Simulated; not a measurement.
# Y2Mn2O7: parallel and opposed starts, part 2 of 2

Aim: find out whether Y2Mn2O7 carries moments, and which collinear order costs least.

Plane-wave spin-polarised DFT; first run at PBEsol with U = 4 eV on Mn d; each input names its own settings.

So far, largest site moment (μB): step 2 (run 1 (ferro ++++)) 2.77.

## Step 3: Order 2, typed as antiferro ++−−

Level of this step: PBEsol with U = 4 eV on Mn d; plane-wave spin-polarised DFT, collinear, default PAW files, self-consistent single point.

Opposed moments come next; the k mesh has the same density, so that energies compare.

To compare like with like, the orbital state of the lowest run so far is carried over.

input.yaml

```yaml
crystal:
  lattice:
    - [0.0, 4.95495, 4.95495]
    - [4.95495, 0.0, 4.95495]
    - [4.95495, 4.95495, 0.0]
  atoms:
    - { symbol: "Y", position: [0.125, 0.125, 0.125] }
    - { symbol: "Y", position: [0.625, 0.125, 0.125] }
    - { symbol: "Y", position: [0.125, 0.125, 0.625] }
    - { symbol: "Y", position: [0.125, 0.625, 0.125] }
    - { symbol: Mn, position: [0.625, 0.625, 0.625], spin: 4.5 }
    - { symbol: Mn, position: [0.125, 0.625, 0.625], spin: 4.5 }
    - { symbol: Mn, position: [0.625, 0.625, 0.125], spin: -4.5 }
    - { symbol: Mn, position: [0.625, 0.125, 0.625], spin: -4.5 }
    - { symbol: O, position: [0.54712, 0.95288, 0.95288] }
    - { symbol: O, position: [0.70288, 0.29712, 0.70288] }
    - { symbol: O, position: [0.95288, 0.54712, 0.54712] }
    - { symbol: O, position: [0.29712, 0.70288, 0.29712] }
    - { symbol: O, position: [0.95288, 0.54712, 0.95288] }
    - { symbol: O, position: [0.70288, 0.70288, 0.29712] }
    - { symbol: O, position: [0.54712, 0.95288, 0.54712] }
    - { symbol: O, position: [0.29712, 0.29712, 0.70288] }
    - { symbol: O, position: [0.70288, 0.29712, 0.29712] }
    - { symbol: O, position: [0.95288, 0.95288, 0.54712] }
    - { symbol: O, position: [0.29712, 0.70288, 0.70288] }
    - { symbol: O, position: [0.54712, 0.54712, 0.95288] }
    - { symbol: O, position: [0.0, 0.0, 0.0] }
    - { symbol: O, position: [0.25, 0.25, 0.25] }
magnetization:
  spin_polarized: true
kpoints:
  mp_grid: { grid: [4, 4, 4] }
hamiltonian:
  xc: pbesol
  hubbard:
    occupation_matrices:
      a4_more:
        matrix:
          - [0.9525, 0.053, 0.053, 0.0, 0.1059]
          - [0.053, 0.7226, 0.132, 0.0917, -0.132]
          - [0.053, 0.132, 0.7226, -0.0917, -0.132]
          - [0.0, 0.0917, -0.0917, 0.9525, 0.0]
          - [0.1059, -0.132, -0.132, 0.0, 0.7226]
      a4_less:
        matrix:
          - [0.1309, -0.024, -0.024, 0.0, -0.048]
          - [-0.024, 0.2175, -0.0663, -0.0415, 0.0663]
          - [-0.024, -0.0663, 0.2175, 0.0415, 0.0663]
          - [0.0, -0.0415, 0.0415, 0.1309, 0.0]
          - [-0.048, 0.0663, 0.0663, 0.0, 0.2175]
      a5_more:
        matrix:
          - [0.9525, -0.053, 0.053, 0.0, -0.1059]
          - [-0.053, 0.7226, -0.132, -0.0917, -0.132]
          - [0.053, -0.132, 0.7226, -0.0917, 0.132]
          - [0.0, -0.0917, -0.0917, 0.9525, 0.0]
          - [-0.1059, -0.132, 0.132, 0.0, 0.7226]
      a5_less:
        matrix:
          - [0.1309, 0.024, -0.024, 0.0, 0.048]
          - [0.024, 0.2175, 0.0663, 0.0415, 0.0663]
          - [-0.024, 0.0663, 0.2175, 0.0415, -0.0663]
          - [0.0, 0.0415, 0.0415, 0.1309, 0.0]
          - [0.048, 0.0663, -0.0663, 0.0, 0.2175]
      a6_more:
        matrix:
          - [0.9525, -0.053, -0.053, 0.0, 0.1059]
          - [-0.053, 0.7226, 0.132, -0.0917, 0.132]
          - [-0.053, 0.132, 0.7226, 0.0917, 0.132]
          - [0.0, -0.0917, 0.0917, 0.9525, 0.0]
          - [0.1059, 0.132, 0.132, 0.0, 0.7226]
      a6_less:
        matrix:
          - [0.1309, 0.024, 0.024, 0.0, -0.048]
          - [0.024, 0.2175, -0.0663, 0.0415, -0.0663]
          - [0.024, -0.0663, 0.2175, -0.0415, -0.0663]
          - [0.0, 0.0415, -0.0415, 0.1309, 0.0]
          - [-0.048, -0.0663, -0.0663, 0.0, 0.2175]
      a7_more:
        matrix:
          - [0.9525, 0.053, -0.053, 0.0, -0.1059]
          - [0.053, 0.7226, -0.132, 0.0917, 0.132]
          - [-0.053, -0.132, 0.7226, 0.0917, -0.132]
          - [0.0, 0.0917, 0.0917, 0.9525, 0.0]
          - [-0.1059, 0.132, -0.132, 0.0, 0.7226]
      a7_less:
        matrix:
          - [0.1309, -0.024, 0.024, 0.0, 0.048]
          - [-0.024, 0.2175, 0.0663, -0.0415, -0.0663]
          - [0.024, 0.0663, 0.2175, -0.0415, 0.0663]
          - [0.0, -0.0415, -0.0415, 0.1309, 0.0]
          - [0.048, -0.0663, 0.0663, 0.0, 0.2175]
    sites:
      - { site: 4, l: d, u_eff: 4.0, starting_ns: [{ spin: up, occupation_matrix: a4_more }, { spin: down, occupation_matrix: a4_less }] }
      - { site: 5, l: d, u_eff: 4.0, starting_ns: [{ spin: up, occupation_matrix: a5_more }, { spin: down, occupation_matrix: a5_less }] }
      - { site: 6, l: d, u_eff: 4.0, starting_ns: [{ spin: up, occupation_matrix: a6_less }, { spin: down, occupation_matrix: a6_more }] }
      - { site: 7, l: d, u_eff: 4.0, starting_ns: [{ spin: up, occupation_matrix: a7_less }, { spin: down, occupation_matrix: a7_more }] }
scf:
  occupations: { method: fermi_dirac, width: 0.05 }
  lower_state_search: "off"
checkpoint:
  write: ground.run
  compress: false
  write_wavefunctions: false
  write_every: 100000
```

Run with:

```sh
dft run input.yaml --threads 32 --pin off --max-ram 143360MiB --backend cuda --events-out ev --progress --plain --runs-dir out
```

Numbers of over 12 decimals in the logs are rounded to 6 here.

The log of the run:

```text
Warning: crystal.symmetry: narrowed to the stabiliser of the occupation matrices — unitary ops 8 → 4, anti-unitary 8 → 4; lowered by the specified shells (site 4, l: d), (site 5, l: d), (site 6, l: d), (site 7, l: d); largest admitted image defect 4.4e-16, smallest excluded 8.5e-5 — at a rounding scale rather than a splitting's, so precision (not physics) most likely lowered the group: (i) a fixed point transcribed at too few decimals — re-emit the block at full precision (to 7 decimals or more, rounded to nearest) from a symmetrised source (a converged report's `n_mat` / `n_mat_spinor`) (of a frozen-density pass: [rest of the remark cut]
[...]
concurrent solve slots: 24 of 32 are kept, ahead of what memory takes: no pass of the eigensolver takes more rounds on 24
[...]
Crystal: 22 atoms, lattice volume = 243.303 Å³
Basis set: ecut = 420 eV, 4693 PW (Γ)
Bands: 125, of which v1, the nominal top of the filled ones, is band 94 counted from 1 (93 counted from 0)
Symmetry: 4 space group operations
k-points: 24 of 64
[...]
Starting moments: Σ|m| = 18 μB on 4 of 22 sites
[...]
SCF iter   1: F=—  HF=-38520.032451 eV  |F-HF|=—  |Δ(HF+E_count)|=         —  Δρ=6.39e-2 (↑6.39e-2 ↓6.39e-2)  dr2=2.07e1  dr2_m=3.79e0  M=-0.000 μB ∫|m|=15.032 μB  β_m=0.30  ethr=3.10e-3  ⟨swp⟩=5.0  Hψ=19028  notcnv=0  defer=307
[...]
SCF iter   2: F=—  HF=-38518.851810 eV  |F-HF|=—  |Δ(HF+E_count)|=    1.18e0  Δρ=4.51e-2 (↑4.51e-2 ↓4.51e-2)  dr2=5.24e0  dr2_m=3.40e0  M=0.000 μB ∫|m|=14.520 μB  β_m=0.30  ethr=3.10e-3  ⟨swp⟩=3.0  Hψ=12104  notcnv=0  defer=1034
[...]
SCF iter   8: F=—  HF=-38519.901195 eV  |F-HF|=—  |Δ(HF+E_count)|=   3.31e-2  Δρ=6.72e-3 (↑6.72e-3 ↓6.72e-3)  dr2=4.40e-4  dr2_m=1.00e-1  M=0.000 μB ∫|m|=14.133 μB  β_m=0.30  ethr=6.17e-6  ⟨swp⟩=2.0  Hψ=9644  notcnv=0  defer=1038
[...]
SCF iter  16: F=-38519.952379 eV  HF=-38519.952379 eV  |F-HF|=2.69e-8  |Δ(HF+E_count)|=   3.60e-8  Δρ=2.43e-6 (↑2.43e-6 ↓2.24e-6)  dr2=3.42e-8  dr2_m=3.46e-9  M=-0.000 μB ∫|m|=13.789 μB  ethr=5.32e-11  ⟨swp⟩=2.0  Hψ=10704  notcnv=0
SCF 1 converged in 16 iterations: F = -38519.952379 eV  dr2 = 3.42e-8
[...]
SCF converged after 16 iterations
Magnetization: -0.0000 μB (94.0000 up, 94.0000 down)
Absolute magnetization: 13.8414 μB (∫|ρ↑−ρ↓|, with the PAW one-centre terms)
[...]
Per-site moments (μB) at R_I (Å): [(-0.00315221, 0.885042), (-0.00315221, 0.885042), (0.00315218, 0.885042), (0.00315218, 0.885042), (2.721616, 0.789654), (2.721616, 0.789654), (-2.721617, 0.789654), (-2.721617, 0.789654), (0.054909, 0.789654), (-2.005823354215215e-7, 0.789654), (-0.054908, 0.789654), (-2.0058233584922204e-7, 0.789654), (-2.0058233584973992e-7, 0.789654), (-1.9931341078518873e-7, 0.789654), (-2.00582335347193e-7, 0.789654), (-1.99313410 [...]
Free energy (F): -38519.952379 eV
[...]
Internal energy: -38519.952379 eV  (E = F + TS)
E sigma→0 (E₀):  -38519.952379 eV
Entropy (-TS):   -0.000000 eV (-0.000 meV/atom)
Fermi energy:    10.682547 eV
[...]
--- Specified on-site occupations, and those of the state reported ---
  electrons in the specified blocks: 19.9484 specified, 19.9658 found
  site 4 (l=d) ↑: largest change of an orbital's occupation 0.0224; electrons 4.0728 specified, 4.0474 found; spectral distance 0.0235
[...]
site 6 (l=d) ↓: largest change of an orbital's occupation 0.0224; electrons 4.0728 specified, 4.0474 found; spectral distance 0.0235
[...]
Occupation matrices written to <dir>
```

Run time: 2.3 s. Hardware: 1 × NVIDIA GB200 with 32 threads of Arm Neoverse V2, shared host; peak memory 1.3 GiB; 14 s of CPU time.

Site moment by atom:

| atom | site moment (μB) |
| --- | --- |
| Y1 | 0.00 |
| Y2 | 0.00 |
| Y3 | 0.00 |
| Y4 | 0.00 |
| Mn5 | 2.72 |
| Mn6 | 2.72 |
| Mn7 | -2.72 |
| Mn8 | -2.72 |
| O9 | 0.05 |
| O10 | 0.00 |
| O11 | -0.05 |
| O12 | 0.00 |
| O13 | 0.00 |
| O14 | 0.00 |
| O15 | 0.00 |
| O16 | 0.00 |
| O17 | 0.05 |
| O18 | 0.00 |
| O19 | -0.05 |
| O20 | 0.00 |
| O21 | 0.00 |
| O22 | 0.00 |

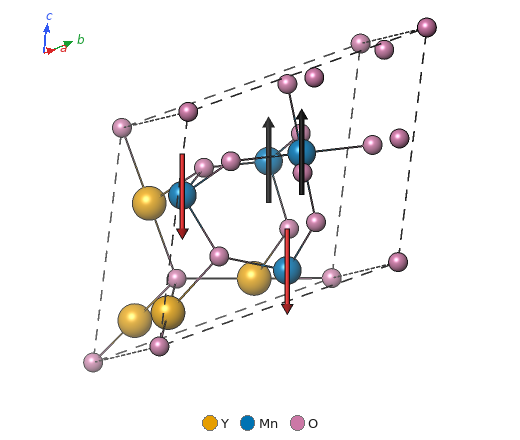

Site moment as arrows, the longest 2.72 μB. Up and down stand for the sign. Arrows give size and sign along the axis of quantisation, drawn up and down the page. The two directions have two colours. Bonds to atoms that aren't drawn are left out. Some periodic images of atoms are drawn too.

The run ends antiferromagnetic, with moments up to 2.72 μB, 4.28 meV an atom above the first run in free energy.

## Step 4: Order 3, typed as ferri +++−

A self-consistent run from these starting moments shows which magnetic state they lead to.

To compare like with like, the orbital state of the lowest run so far is carried over.

input.yaml: that of step 3 with these lines changed.

```diff
@@ -12,3 +12,3 @@
     - { symbol: Mn, position: [0.125, 0.625, 0.625], spin: 4.5 }
-    - { symbol: Mn, position: [0.625, 0.625, 0.125], spin: -4.5 }
+    - { symbol: Mn, position: [0.625, 0.625, 0.125], spin: 4.5 }
     - { symbol: Mn, position: [0.625, 0.125, 0.625], spin: -4.5 }
@@ -95,3 +95,3 @@
       - { site: 5, l: d, u_eff: 4.0, starting_ns: [{ spin: up, occupation_matrix: a5_more }, { spin: down, occupation_matrix: a5_less }] }
-      - { site: 6, l: d, u_eff: 4.0, starting_ns: [{ spin: up, occupation_matrix: a6_less }, { spin: down, occupation_matrix: a6_more }] }
+      - { site: 6, l: d, u_eff: 4.0, starting_ns: [{ spin: up, occupation_matrix: a6_more }, { spin: down, occupation_matrix: a6_less }] }
       - { site: 7, l: d, u_eff: 4.0, starting_ns: [{ spin: up, occupation_matrix: a7_less }, { spin: down, occupation_matrix: a7_more }] }
```

The log of the run:

```text
[...]
Crystal: 22 atoms, lattice volume = 243.303 Å³
Basis set: ecut = 420 eV, 4693 PW (Γ)
Bands: 125, of which v1, the nominal top of the filled ones, is band 94 counted from 1 (93 counted from 0)
Symmetry: 4 space group operations
k-points: 24 of 64
[...]
Starting moments: Σ|m| = 18 μB on 4 of 22 sites
[...]
Free energy (F): -38519.975747 eV
[...]
Internal energy: -38519.975746 eV  (E = F + TS)
E sigma→0 (E₀):  -38519.975746 eV
Entropy (-TS):   -0.000000 eV (-0.000 meV/atom)
Fermi energy:    10.691466 eV
[...]
--- Specified on-site occupations, and those of the state reported ---
  electrons in the specified blocks: 19.9484 specified, 19.9617 found
[...]
Occupation matrices written to <dir>
[key lines of the parts left out:]
SCF converged after 17 iterations
Magnetization: 6.0000 μB (97.0000 up, 91.0000 down)
```

Elapsed: 2.3 s, on 1 × NVIDIA GB200 with 32 threads; peak memory 1.3 GiB; 14 s of CPU time.

Site moment by atom:

| atom | site moment (μB) |
| --- | --- |
| Y1 | 0.00 |
| Y2 | 0.00 |
| Y3 | 0.00 |
| Y4 | 0.01 |
| Mn5 | 2.74 |
| Mn6 | 2.74 |
| Mn7 | 2.74 |
| Mn8 | -2.70 |
| O9 | -0.01 |
| O10 | -0.01 |
| O11 | -0.06 |
| O12 | -0.06 |
| O13 | -0.06 |
| O14 | -0.06 |
| O15 | -0.01 |
| O16 | -0.01 |
| O17 | -0.01 |
| O18 | -0.01 |
| O19 | -0.06 |
| O20 | -0.06 |
| O21 | 0.00 |
| O22 | 0.00 |

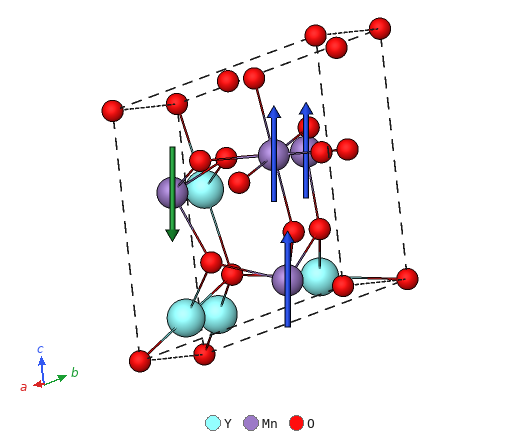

Site moment as arrows, the longest 2.74 μB. Up and down stand for the sign. Arrows give size and sign along the axis of quantisation, drawn up and down the page. The two directions have two colours. Bonds to atoms that aren't drawn are left out. Some periodic images of atoms are drawn too.

The run ends ferrimagnetic, with moments up to 2.74 μB, 3.22 meV an atom above the first run in free energy.

## Step 5: Energies of the orders

Lowest of the starts tried; no proof of the ground state. Ranking, by row:

| typed order | final state | order kept | energy over the lowest (meV an atom) | energy (meV a magnetic atom) | largest moment (μB) | net moment (μB a cell) | atoms |
| --- | --- | --- | --- | --- | --- | --- | --- |
| ferro ++++ | ferromagnetic | yes | 0 | 0 | 2.767 | 12 | 22 |
| ferri +++- | ferrimagnetic | yes | 3.219 | 17.7 | 2.745 | 6 | 22 |
| antiferro ++-- | antiferromagnetic | yes | 4.281 | 23.55 | 2.722 | 0 | 22 |

## Step 6: Do the couplings give these energies?

Couplings from a run on the lowest state (constrained moments), the nearest shells, then any above a tenth of the largest J:

| pair | distance (Å) | mean J (meV) | range within the shell (meV) |
| --- | --- | --- | --- |
| Mn–Mn | 3.50 | 3.12 | 0 |
| Mn–Mn | 6.07 | -0.0236 | 0 |
| Mn–Mn | 7.01 | 0.0754 | 0.46 |

With E = −Σ J e·e over ordered pairs, summed pair by pair out to 7.83 Å, the orders cost (meV a magnetic atom):

| typed order | self-consistent | from the couplings |
| --- | --- | --- |
| ferro ++++ | 0.0 | 0.0 |
| ferri +++- | 17.7 | 18.2 |
| antiferro ++-- | 23.5 | 24.3 |

## Step 7: Outcome

```json
{
 "lowest state found": "ferromagnetic (typed ferro ++++)",
 "largest site moment in that state": "2.77 μB",
 "net moment a cell in that state": "12 μB",
 "next state": "ferrimagnetic, 17.7 meV a magnetic atom higher"
}
```

**Reading.** Of the runs that finished, the ferromagnetic state from the start «ferro ++++» lies lowest, with moments up to 2.77 μB, 18 meV a magnetic atom below the next, a ferrimagnetic state. The moments on Mn change by no more than 3 % between the orders, so they keep their size. The couplings rank the orders as the self-consistent runs do; the largest miss is 0.727 meV, on an order at 23.5 meV.

Caveats: Only 3 distinct collinear end states were compared; further patterns, canted and longer-period orders are not in the ranking. The cell is a database entry; whether it is the phase that this substance takes at low temperature was not checked, so the results belong to this structure alone.

[Logs and program files are shortened in this print: banners, set-up blocks, solver, clock and traceback lines can be left out without a mark of their own.]

[Logs are printed without paths, hosts, clocks, repeated set-up lines and the standing remarks that a program may print on its own settings, such as how far it seeks lower states.]

[Hosts, paths, dates, database ids (printed as entryN), source tags and the programs' standing remarks are cut or masked in the printed files.]

[Where a cell is said to come from a database of computed structures, the database is the Materials Project.]
